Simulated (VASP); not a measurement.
# Dynamics of InSe at finite temperature, part 3 of 6

What do the atoms of InSe do when heated? The start is a cell from a database of measured crystal structures.

VASP 6.6.1; LDA; plane waves and PAW (In, Se).

So far. Step 2 (Relax the host): The run ended after 20 ionic steps, 1.814 eV below its first step, once forces and stress met EDIFFG = -0.02. Step 3 (Relax the host again, on a new basis): The start already met the threshold, so nothing moved.

The database entry behind the starting cell differs from later determinations by our own check (c about 1.7 % long), so it need not match the best structure at ambient conditions.

### Step 4. Molecular dynamics, ensemble langevin, n steps 150

System of this step: InSe. The structure is hexagonal, space group P6_3/mmc (No. 194). The conventional cell has a = 3.986 Å, b = 3.986 Å, c = 16.427 Å, α = 90.00°, β = 90.00°, γ = 120.00°. Nearest to In lie 3 Se at 2.64 Å and 1 In at 2.73 Å. Nearest to Se lie 3 In at 2.64 Å. Farther neighbours and most contacts between anions are not listed.

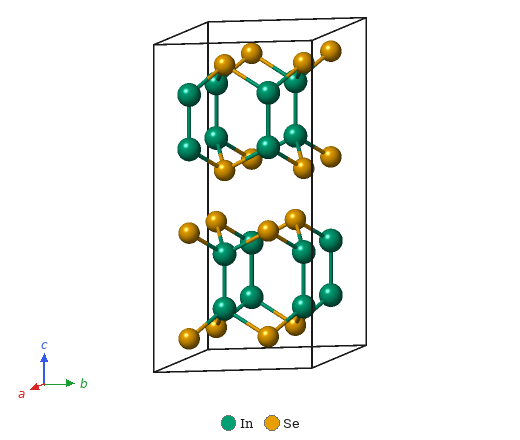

The cell of this step (indium teal, selenium orange).

Few k-points, a looser threshold and, at fixed cell, a modest cutoff make many steps affordable, at some cost in the accuracy of forces and more in that of pressure. The electronic smearing is set to the highest ionic temperature of the stage, and to no less than 300 K.

The input, INCAR:

```
SYSTEM = InSe
PREC = Normal
ENCUT = 220
EDIFF = 1E-04
NELM = 120
ISMEAR = -1
SIGMA = 0.1034
LREAL = Auto
ALGO = VeryFast
GGA = CA
NBANDS = 96
LWAVE = .FALSE.
LCHARG = .FALSE.
NCORE = 4
LASPH = .TRUE.
IBRION = 0
NSW = 150
POTIM = 2
TEBEG = 1200
TEEND = 1200
ISYM = 0
ISIF = 2
NELMIN = 4
MAXMIX = 40
NBLOCK = 1
RANDOM_SEED = 751036 0 0
NWRITE = 1
MDALGO = 3
LANGEVIN_GAMMA = 10 10
```

The input, POSCAR:

```
InSe
1.0
    7.9715302994      0.0000000000      0.0000000000
   -3.9857651498      6.9035477464      0.0000000000
    0.0000000000      0.0000000000     16.4271995765
In Se
16 16
Direct
    0.3333333334      0.1666666666      0.8331650889
    0.3333333334      0.6666666666      0.8331650889
    0.8333333334      0.1666666666      0.8331650889
    0.8333333334      0.6666666666      0.8331650889
    0.1666666667      0.3333333334      0.3331650889
    0.1666666667      0.8333333334      0.3331650889
    0.6666666666      0.3333333334      0.3331650889
    0.6666666667      0.8333333334      0.3331650889
    0.3333333334      0.1666666666      0.6668349111
    0.3333333334      0.6666666666      0.6668349111
    0.8333333334      0.1666666666      0.6668349111
    0.8333333334      0.6666666666      0.6668349111
    0.1666666667      0.3333333334      0.1668349111
    0.1666666667      0.8333333334      0.1668349111
    0.6666666666      0.3333333334      0.1668349111
    0.6666666667      0.8333333334      0.1668349111
    0.3333333334      0.1666666666      0.4113092555
    0.3333333334      0.6666666666      0.4113092555
    0.8333333334      0.1666666666      0.4113092555
    0.8333333334      0.6666666666      0.4113092555
    0.1666666667      0.3333333334      0.9113092555
    0.1666666667      0.8333333334      0.9113092555
    0.6666666666      0.3333333334      0.9113092555
    0.6666666667      0.8333333334      0.9113092555
    0.3333333334      0.1666666666      0.0886907445
    0.3333333334      0.6666666666      0.0886907445
    0.8333333334      0.1666666666      0.0886907445
    0.8333333334      0.6666666666      0.0886907445
    0.1666666667      0.3333333334      0.5886907445
    0.1666666667      0.8333333334      0.5886907445
    0.6666666666      0.3333333334      0.5886907445
    0.6666666667      0.8333333334      0.5886907445
```

The input, KPOINTS:

```
Automatic mesh
0
Gamma
1 1 1
0 0 0
```

The projector-augmented-wave data sets are In and Se (LDA family, release 64).

Launch:

```bash
$ mpirun -np 4 vasp_gam
```

What it wrote:

```text
[banner, memory and clock lines left out]
running    4 mpi-ranks, on    1 nodes
 distrk:  each k-point on    4 cores,    1 groups
 distr:  one band on    4 cores,    1 groups

 POSCAR found type information on POSCAR InSe
 POSCAR found :  2 types and      32 ions
 LDA part: xc-table for (Slater(with rela. corr.)+CA(PZ))
 , standard interpolation
 POSCAR, INCAR and KPOINTS ok, starting setup
 FFT: planning ... GRIDC
 FFT: planning ... GRID_SOFT
 FFT: planning ... GRID
 WAVECAR not read
 prediction of wavefunctions initialized - no I/O
 entering main loop
       N       E                     dE             d eps       ncg     rms          rms(c)
RMM:   1     0.121854768345E+04    0.12185E+04   -0.26161E+04    96   0.541E+02
RMM:   2     0.376393950011E+03   -0.84215E+03   -0.86067E+03    96   0.149E+02
RMM:   3     0.116332676727E+03   -0.26006E+03   -0.33799E+03    96   0.941E+01
RMM:   4    -0.107691222946E+02   -0.12710E+03   -0.13238E+03    96   0.684E+01
RMM:   5    -0.698112441933E+02   -0.59042E+02   -0.51710E+02    96   0.390E+01
RMM:   6    -0.102179828778E+03   -0.32369E+02   -0.23079E+02    96   0.264E+01
RMM:   7    -0.114927563608E+03   -0.12748E+02   -0.10307E+02    96   0.150E+01
RMM:   8    -0.122464165768E+03   -0.75366E+01   -0.51695E+01    96   0.101E+01
RMM:   9    -0.127752863092E+03   -0.52887E+01   -0.46097E+01   217   0.573E+00
RMM:  10    -0.128320707282E+03   -0.56784E+00   -0.42689E+00   224   0.182E+00
RMM:  11    -0.128381239233E+03   -0.60532E-01   -0.50766E-01   233   0.652E-01
RMM:  12    -0.128389515880E+03   -0.82766E-02   -0.77005E-02   220   0.247E-01    0.213E+01
RMM:  13    -0.123449561472E+03    0.49400E+01   -0.10578E+01   322   0.461E+00    0.127E+01
RMM:  14    -0.122549840021E+03    0.89972E+00   -0.16494E+00   260   0.211E+00    0.337E+00
RMM:  15    -0.122458990173E+03    0.90850E-01   -0.12981E-01   192   0.773E-01    0.649E-01
RMM:  16    -0.122462503623E+03   -0.35135E-02   -0.53213E-02   194   0.461E-01    0.365E-01
RMM:  17    -0.122461215739E+03    0.12879E-02   -0.63094E-03   194   0.182E-01    0.965E-02
RMM:  18    -0.122461317336E+03   -0.10160E-03   -0.19929E-03   202   0.799E-02    0.812E-02
RMM:  19    -0.122461329270E+03   -0.11934E-04   -0.27659E-04   134   0.333E-02
      1 T=  1184. E= -.11756577E+03 F= -.12246133E+03 E0= -.12234672E+03  EK= 0.48956E+01 SP= 0.00E+00 SK= 0.00E+00
 bond charge predicted
       N       E                     dE             d eps       ncg     rms          rms(c)
RMM:   1    -0.122436683655E+03    0.24634E-01   -0.24565E+00   192   0.322E+00    0.399E-01
RMM:   2    -0.122453400018E+03   -0.16716E-01   -0.22114E-01   192   0.124E+00    0.218E-01
RMM:   3    -0.122457575417E+03   -0.41754E-02   -0.46887E-02   202   0.464E-01    0.191E-01
RMM:   4    -0.122457340895E+03    0.23452E-03   -0.65508E-03   198   0.186E-01    0.141E-01
RMM:   5    -0.122457303283E+03    0.37612E-04   -0.59801E-03   192   0.140E-01    0.708E-02
RMM:   6    -0.122457016530E+03    0.28675E-03   -0.65604E-04   175   0.554E-02    0.364E-02
RMM:   7    -0.122456973882E+03    0.42647E-04   -0.85634E-04   177   0.487E-02
      2 T=  1182. E= -.11756590E+03 F= -.12245697E+03 E0= -.12234196E+03  EK= 0.48911E+01 SP= 0.00E+00 SK= 0.00E+00
[... from here on, the cycles between the ionic steps are left out ...]
      3 T=  1135. E= -.11773088E+03 F= -.12242626E+03 E0= -.12231069E+03  EK= 0.46954E+01 SP= 0.00E+00 SK= 0.00E+00
      5 T=  1026. E= -.11806610E+03 F= -.12230993E+03 E0= -.12219374E+03  EK= 0.42438E+01 SP= 0.00E+00 SK= 0.00E+00
      7 T=  1006. E= -.11795746E+03 F= -.12211664E+03 E0= -.12199954E+03  EK= 0.41592E+01 SP= 0.00E+00 SK= 0.00E+00
      9 T=   984. E= -.11780212E+03 F= -.12187434E+03 E0= -.12175585E+03  EK= 0.40722E+01 SP= 0.00E+00 SK= 0.00E+00
     11 T=   995. E= -.11746015E+03 F= -.12157767E+03 E0= -.12145709E+03  EK= 0.41175E+01 SP= 0.00E+00 SK= 0.00E+00
     13 T=   966. E= -.11725577E+03 F= -.12125021E+03 E0= -.12112718E+03  EK= 0.39944E+01 SP= 0.00E+00 SK= 0.00E+00
     15 T=   912. E= -.11714907E+03 F= -.12091946E+03 E0= -.12079337E+03  EK= 0.37704E+01 SP= 0.00E+00 SK= 0.00E+00
     17 T=   875. E= -.11696737E+03 F= -.12058472E+03 E0= -.12045502E+03  EK= 0.36173E+01 SP= 0.00E+00 SK= 0.00E+00
     19 T=   822. E= -.11687618E+03 F= -.12027682E+03 E0= -.12014279E+03  EK= 0.34006E+01 SP= 0.00E+00 SK= 0.00E+00
     21 T=   753. E= -.11688122E+03 F= -.11999523E+03 E0= -.11985713E+03  EK= 0.31140E+01 SP= 0.00E+00 SK= 0.00E+00
     23 T=   755. E= -.11667433E+03 F= -.11979738E+03 E0= -.11965584E+03  EK= 0.31231E+01 SP= 0.00E+00 SK= 0.00E+00
     25 T=   867. E= -.11610360E+03 F= -.11969131E+03 E0= -.11954664E+03  EK= 0.35877E+01 SP= 0.00E+00 SK= 0.00E+00
     27 T=   883. E= -.11597594E+03 F= -.11962759E+03 E0= -.11947980E+03  EK= 0.36516E+01 SP= 0.00E+00 SK= 0.00E+00
     29 T=   864. E= -.11602625E+03 F= -.11959830E+03 E0= -.11944783E+03  EK= 0.35720E+01 SP= 0.00E+00 SK= 0.00E+00
     31 T=   931. E= -.11573620E+03 F= -.11958776E+03 E0= -.11943497E+03  EK= 0.38516E+01 SP= 0.00E+00 SK= 0.00E+00
     33 T=  1017. E= -.11534806E+03 F= -.11955270E+03 E0= -.11939729E+03  EK= 0.42046E+01 SP= 0.00E+00 SK= 0.00E+00
     35 T=  1000. E= -.11541201E+03 F= -.11954641E+03 E0= -.11938862E+03  EK= 0.41344E+01 SP= 0.00E+00 SK= 0.00E+00
     37 T=   942. E= -.11562940E+03 F= -.11952467E+03 E0= -.11936446E+03  EK= 0.38953E+01 SP= 0.00E+00 SK= 0.00E+00
     39 T=   953. E= -.11560469E+03 F= -.11954845E+03 E0= -.11938609E+03  EK= 0.39438E+01 SP= 0.00E+00 SK= 0.00E+00
     41 T=   943. E= -.11566512E+03 F= -.11956711E+03 E0= -.11940263E+03  EK= 0.39020E+01 SP= 0.00E+00 SK= 0.00E+00
     43 T=   870. E= -.11599288E+03 F= -.11959081E+03 E0= -.11942444E+03  EK= 0.35979E+01 SP= 0.00E+00 SK= 0.00E+00
     45 T=   801. E= -.11627150E+03 F= -.11958574E+03 E0= -.11941720E+03  EK= 0.33142E+01 SP= 0.00E+00 SK= 0.00E+00
     47 T=   860. E= -.11599633E+03 F= -.11955499E+03 E0= -.11938371E+03  EK= 0.35587E+01 SP= 0.00E+00 SK= 0.00E+00
     49 T=   912. E= -.11573258E+03 F= -.11950323E+03 E0= -.11932874E+03  EK= 0.37707E+01 SP= 0.00E+00 SK= 0.00E+00
     51 T=   907. E= -.11569432E+03 F= -.11944491E+03 E0= -.11926737E+03  EK= 0.37506E+01 SP= 0.00E+00 SK= 0.00E+00
     53 T=   886. E= -.11570025E+03 F= -.11936697E+03 E0= -.11918710E+03  EK= 0.36667E+01 SP= 0.00E+00 SK= 0.00E+00
     55 T=   869. E= -.11570767E+03 F= -.11930223E+03 E0= -.11911989E+03  EK= 0.35946E+01 SP= 0.00E+00 SK= 0.00E+00
     57 T=   991. E= -.11512487E+03 F= -.11922604E+03 E0= -.11904233E+03  EK= 0.41012E+01 SP= 0.00E+00 SK= 0.00E+00
     59 T=   966. E= -.11516271E+03 F= -.11915822E+03 E0= -.11897439E+03  EK= 0.39955E+01 SP= 0.00E+00 SK= 0.00E+00
     61 T=   971. E= -.11507084E+03 F= -.11908703E+03 E0= -.11890466E+03  EK= 0.40162E+01 SP= 0.00E+00 SK= 0.00E+00
     63 T=  1002. E= -.11487602E+03 F= -.11902002E+03 E0= -.11883975E+03  EK= 0.41440E+01 SP= 0.00E+00 SK= 0.00E+00
     65 T=  1032. E= -.11469146E+03 F= -.11896204E+03 E0= -.11878522E+03  EK= 0.42706E+01 SP= 0.00E+00 SK= 0.00E+00
     67 T=  1053. E= -.11454132E+03 F= -.11889735E+03 E0= -.11872323E+03  EK= 0.43560E+01 SP= 0.00E+00 SK= 0.00E+00
     69 T=  1010. E= -.11464184E+03 F= -.11881962E+03 E0= -.11864646E+03  EK= 0.41778E+01 SP= 0.00E+00 SK= 0.00E+00
     71 T=   863. E= -.11513743E+03 F= -.11870841E+03 E0= -.11853552E+03  EK= 0.35710E+01 SP= 0.00E+00 SK= 0.00E+00
     73 T=   871. E= -.11496471E+03 F= -.11856689E+03 E0= -.11839430E+03  EK= 0.36022E+01 SP= 0.00E+00 SK= 0.00E+00
     75 T=   873. E= -.11478818E+03 F= -.11839938E+03 E0= -.11822731E+03  EK= 0.36112E+01 SP= 0.00E+00 SK= 0.00E+00
     77 T=   818. E= -.11485199E+03 F= -.11823424E+03 E0= -.11806256E+03  EK= 0.33823E+01 SP= 0.00E+00 SK= 0.00E+00
     79 T=   786. E= -.11482040E+03 F= -.11806969E+03 E0= -.11789835E+03  EK= 0.32493E+01 SP= 0.00E+00 SK= 0.00E+00
     81 T=   756. E= -.11479985E+03 F= -.11792544E+03 E0= -.11775447E+03  EK= 0.31256E+01 SP= 0.00E+00 SK= 0.00E+00
     83 T=   736. E= -.11473405E+03 F= -.11777683E+03 E0= -.11760682E+03  EK= 0.30428E+01 SP= 0.00E+00 SK= 0.00E+00
     85 T=   839. E= -.11416075E+03 F= -.11763110E+03 E0= -.11746145E+03  EK= 0.34703E+01 SP= 0.00E+00 SK= 0.00E+00
     87 T=   856. E= -.11395760E+03 F= -.11749628E+03 E0= -.11732697E+03  EK= 0.35387E+01 SP= 0.00E+00 SK= 0.00E+00
     89 T=   942. E= -.11351541E+03 F= -.11741223E+03 E0= -.11724340E+03  EK= 0.38968E+01 SP= 0.00E+00 SK= 0.00E+00
     91 T=  1024. E= -.11316614E+03 F= -.11740169E+03 E0= -.11723285E+03  EK= 0.42356E+01 SP= 0.00E+00 SK= 0.00E+00
     93 T=   918. E= -.11363113E+03 F= -.11743034E+03 E0= -.11726198E+03  EK= 0.37992E+01 SP= 0.00E+00 SK= 0.00E+00
     95 T=   866. E= -.11391519E+03 F= -.11749797E+03 E0= -.11732876E+03  EK= 0.35828E+01 SP= 0.00E+00 SK= 0.00E+00
     97 T=   965. E= -.11362961E+03 F= -.11762181E+03 E0= -.11745139E+03  EK= 0.39922E+01 SP= 0.00E+00 SK= 0.00E+00
     99 T=  1142. E= -.11302130E+03 F= -.11774346E+03 E0= -.11757237E+03  EK= 0.47222E+01 SP= 0.00E+00 SK= 0.00E+00
    101 T=  1107. E= -.11327714E+03 F= -.11785784E+03 E0= -.11768644E+03  EK= 0.45807E+01 SP= 0.00E+00 SK= 0.00E+00
    103 T=  1031. E= -.11371453E+03 F= -.11797762E+03 E0= -.11780677E+03  EK= 0.42631E+01 SP= 0.00E+00 SK= 0.00E+00
    105 T=  1053. E= -.11372019E+03 F= -.11807700E+03 E0= -.11790700E+03  EK= 0.43568E+01 SP= 0.00E+00 SK= 0.00E+00
    107 T=  1129. E= -.11347333E+03 F= -.11814227E+03 E0= -.11797455E+03  EK= 0.46689E+01 SP= 0.00E+00 SK= 0.00E+00
    109 T=  1086. E= -.11365550E+03 F= -.11814641E+03 E0= -.11798019E+03  EK= 0.44909E+01 SP= 0.00E+00 SK= 0.00E+00
    111 T=  1139. E= -.11339451E+03 F= -.11810761E+03 E0= -.11794280E+03  EK= 0.47131E+01 SP= 0.00E+00 SK= 0.00E+00
    113 T=  1126. E= -.11336652E+03 F= -.11802418E+03 E0= -.11786038E+03  EK= 0.46577E+01 SP= 0.00E+00 SK= 0.00E+00
    115 T=  1193. E= -.11298536E+03 F= -.11792204E+03 E0= -.11775805E+03  EK= 0.49367E+01 SP= 0.00E+00 SK= 0.00E+00
    117 T=  1170. E= -.11295084E+03 F= -.11779146E+03 E0= -.11762793E+03  EK= 0.48406E+01 SP= 0.00E+00 SK= 0.00E+00
    119 T=  1099. E= -.11310964E+03 F= -.11765523E+03 E0= -.11749236E+03  EK= 0.45456E+01 SP= 0.00E+00 SK= 0.00E+00
    121 T=  1026. E= -.11331549E+03 F= -.11755891E+03 E0= -.11739611E+03  EK= 0.42434E+01 SP= 0.00E+00 SK= 0.00E+00
    123 T=   930. E= -.11364860E+03 F= -.11749735E+03 E0= -.11733394E+03  EK= 0.38487E+01 SP= 0.00E+00 SK= 0.00E+00
    125 T=   907. E= -.11377082E+03 F= -.11752117E+03 E0= -.11735966E+03  EK= 0.37503E+01 SP= 0.00E+00 SK= 0.00E+00
    127 T=   967. E= -.11361020E+03 F= -.11760869E+03 E0= -.11745100E+03  EK= 0.39985E+01 SP= 0.00E+00 SK= 0.00E+00
    129 T=  1010. E= -.11352151E+03 F= -.11769794E+03 E0= -.11754462E+03  EK= 0.41764E+01 SP= 0.00E+00 SK= 0.00E+00
    131 T=   963. E= -.11377818E+03 F= -.11776108E+03 E0= -.11761121E+03  EK= 0.39829E+01 SP= 0.00E+00 SK= 0.00E+00
    133 T=   957. E= -.11387874E+03 F= -.11783760E+03 E0= -.11769173E+03  EK= 0.39589E+01 SP= 0.00E+00 SK= 0.00E+00
    135 T=   962. E= -.11397320E+03 F= -.11795333E+03 E0= -.11781204E+03  EK= 0.39801E+01 SP= 0.00E+00 SK= 0.00E+00
    137 T=   894. E= -.11437124E+03 F= -.11807010E+03 E0= -.11793465E+03  EK= 0.36989E+01 SP= 0.00E+00 SK= 0.00E+00
    139 T=   910. E= -.11445747E+03 F= -.11822113E+03 E0= -.11809193E+03  EK= 0.37637E+01 SP= 0.00E+00 SK= 0.00E+00
    141 T=   983. E= -.11435254E+03 F= -.11841718E+03 E0= -.11829504E+03  EK= 0.40646E+01 SP= 0.00E+00 SK= 0.00E+00
    143 T=  1096. E= -.11408669E+03 F= -.11861999E+03 E0= -.11850511E+03  EK= 0.45333E+01 SP= 0.00E+00 SK= 0.00E+00
    145 T=  1171. E= -.11394038E+03 F= -.11878204E+03 E0= -.11867384E+03  EK= 0.48417E+01 SP= 0.00E+00 SK= 0.00E+00
    147 T=  1210. E= -.11385392E+03 F= -.11885890E+03 E0= -.11875634E+03  EK= 0.50050E+01 SP= 0.00E+00 SK= 0.00E+00
    149 T=  1189. E= -.11396278E+03 F= -.11888016E+03 E0= -.11878353E+03  EK= 0.49174E+01 SP= 0.00E+00 SK= 0.00E+00
 bond charge predicted
 prediction of wavefunctions
       N       E                     dE             d eps       ncg     rms          rms(c)
RMM:   1    -0.118860774897E+03    0.19376E-01   -0.10210E-01   192   0.666E-01    0.811E-02
RMM:   2    -0.118861427607E+03   -0.65271E-03   -0.92725E-03   192   0.255E-01    0.411E-02
RMM:   3    -0.118861576473E+03   -0.14887E-03   -0.17681E-03   189   0.960E-02    0.365E-02
RMM:   4    -0.118861580876E+03   -0.44038E-05   -0.35413E-04   138   0.402E-02
    150 T=  1216. E= -.11383356E+03 F= -.11886158E+03 E0= -.11876779E+03  EK= 0.50280E+01 SP= 0.00E+00 SK= 0.00E+00
 bond charge predicted
 prediction of wavefunctions
 wavefunctions rotated
```

Wall time 18 min (4 MPI ranks of Intel Xeon Platinum 8259CL at 2.50GHz (Skylake/Cascade Lake), shared host); peak memory 0.54 GiB.

OUTCAR, selected parts (step 4):

```text
 Found      1 irreducible k-points:

   k-points           NKPTS =      1   k-points in BZ     NKDIM =      1   number of bands    NBANDS=     96

   dimension x,y,z NGX =    30 NGY =   30 NGZ =   60
   dimension x,y,z NGXF=    60 NGYF=   60 NGZF=  120

   ENCUT  =  220.0 eV  16.17 Ry    4.02 a.u.   9.64  9.64 19.87*2*pi/ulx,y,z

   NELECT =     144.0000    total number of electrons

 E-fermi :   3.2537

 k-point     1 :       0.0000    0.0000    0.0000
  band No.  band energies     occupation
    ...
     68       2.3042      1.99979
     69       2.3720      1.99960
     70       2.6496      1.99421
     71       2.7395      1.98625
     72       3.0433      1.76870
     73       3.4979      0.17226
     74       3.6031      0.06588
     75       3.7970      0.01039
     76       3.9594      0.00217
     77       4.0627      0.00080
    ...

  Total       11.5632062     13.9571773     -7.2395857      0.2802517      0.2954976      1.9590474
  in kB       20.4932711     24.7360648    -12.8305930      0.4966853      0.5237054      3.4719859
  external PRESSURE =      10.7995810 kB  Pullay stress =       0.0000000 kB

  energy-cutoff  :      220.00
  volume of cell :      904.02
      direct lattice vectors                 reciprocal lattice vectors
     7.971530299  0.000000000  0.000000000     0.125446428  0.072426529  0.000000000
    -3.985765150  6.903547746  0.000000000     0.000000000  0.144853058  0.000000000
     0.000000000  0.000000000 16.427199577     0.000000000  0.000000000  0.060874648

 POSITION                                       TOTAL-FORCE (eV/Angst)
 -----------------------------------------------------------------------------------
      1.93528      1.13470     14.04903        -0.454506      1.776743     -0.502240
      0.10264      4.55903     14.02519         0.032058     -0.906188     -0.946322
      5.68169      1.46988     13.84127         0.105662      0.673959     -0.109902
      4.27011      5.00577     13.72467        -0.107538      0.904029     -0.624661
     -0.34650      2.21529      5.49621         0.640722     -0.169208     -0.315936
     -1.95618      5.48734      5.57213        -0.134892      0.142043     -0.575050
      3.98837      2.11144      5.04381        -0.333020     -0.236359      0.794895
      1.44960      5.63193      6.02546         0.766945     -0.187802     -1.075354
      2.35482      1.05565     11.39224        -0.208934      0.415501     -1.559195
     -0.08248      4.64638     10.95840        -1.080362     -1.102825      1.154356
      5.96743      1.76107     11.12170         0.984297     -0.541365      0.269587
      4.05522      5.22142     10.86585         0.042432      0.530586      0.290454
      0.04247      1.83676      2.66048        -0.358771      0.399437      0.185180
     -1.55365      5.99643      2.84194        -0.333937     -0.171528      0.294618
      4.16569      2.43019      2.42453         0.705050      0.608639     -0.024108
      2.25177      5.80364      2.93666        -1.126445      0.352795      1.157049
      1.94575      1.03600      6.60372        -0.286820      0.464530     -0.147081
     -0.32102      4.66683      8.09382        -0.522856     -0.888730      1.366373
      5.72706      1.20083      6.90548        -0.138955     -0.004759      0.240899
      3.94502      4.27711      6.47141        -0.456942      0.571475      0.360686
     -0.20697      1.79814     15.42808         0.094514      0.680638     -0.048489
     -1.41790      6.10072     15.35758        -0.181068     -1.324471      1.401257
      3.69423      2.98881     15.08256         0.095496     -1.182302      0.556903
      2.00868      6.04651     14.75632         0.445839     -0.613933      0.191214
      2.23342      1.31693      1.27706        -0.883688     -0.543221     -0.333645
      0.23028      4.36800      1.97296         0.234425     -0.319085     -0.590237
      5.63311      0.79243      1.05087         0.534047     -0.128176      0.046588
      4.24148      5.02474      1.64865         0.847543     -0.447510     -0.715313
      0.57054      2.24121      9.20596         0.009235     -1.049729     -0.175942
     -2.09731      6.29106      8.79231        -0.408617      1.368789      0.623498
      3.96198      2.80199     10.06301        -0.517488     -0.252092     -0.657970
      1.58432      6.15564      9.98402         2.005680      1.193318     -0.513933
 -----------------------------------------------------------------------------------
    total drift:                                0.009107      0.013201      0.018180

  FREE ENERGIE OF THE ION-ELECTRON SYSTEM (eV)
  ---------------------------------------------------
  free  energy   TOTEN  =      -118.8615808764 eV

  energy  without entropy=     -118.6740055514  energy(sigma->0) =     -118.76779321

[... 3 further parts left out ...]
```

(Part 3 of 6 ends here.)

[Lines on the potential files, build, host, timing and source positions are cut from VASP's logs without a mark.]

[Logs are printed without paths, hosts, clocks, repeated set-up lines and the standing remarks that a program may print on its own settings, such as how far it seeks lower states.]

[Hosts, paths, dates, database ids (printed as entryN), source tags and the programs' standing remarks are cut or masked in the printed files.]

[Runs that stopped without an error message from VASP are left out.]
